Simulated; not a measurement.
# WP₂: crystal structure

WP₂ in the monoclinic space group C2/m, with a = 8.458 Å, b = 3.148 Å, c = 7.448 Å and β = 119.2°. This is the relaxed structure, by PBEsol.

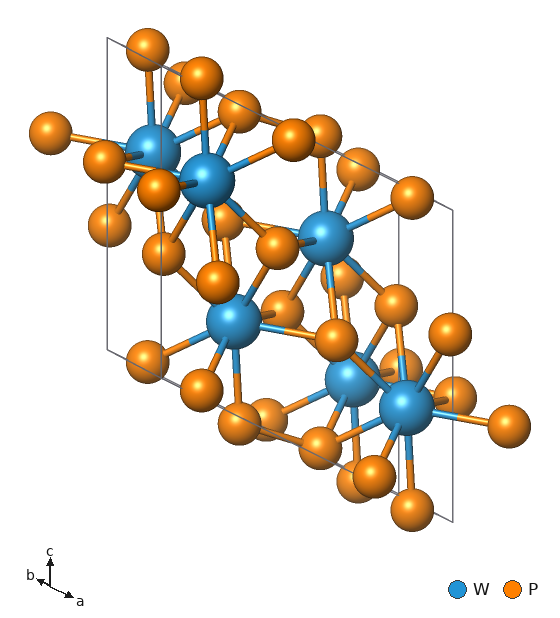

The frame is the conventional cell. Atoms beyond the cell are drawn where they complete the neighbours of those inside.

Around each W lie eight P, six at 2.46–2.52 Å and two at 2.62 Å. Taken together, the bonds run through the whole crystal in three dimensions.

The conventional cell holds 4 formula units in 173.0 Å³, which makes a density of 9.43 g/cm³.

The run (cell relaxation, PBEsol, spin-orbit, P2W, 6 atoms, k-mesh 10×10×6, cutoff 420 eV) took 2 min on 8 threads of AMD EPYC 7B13 (Zen 3), shared host.
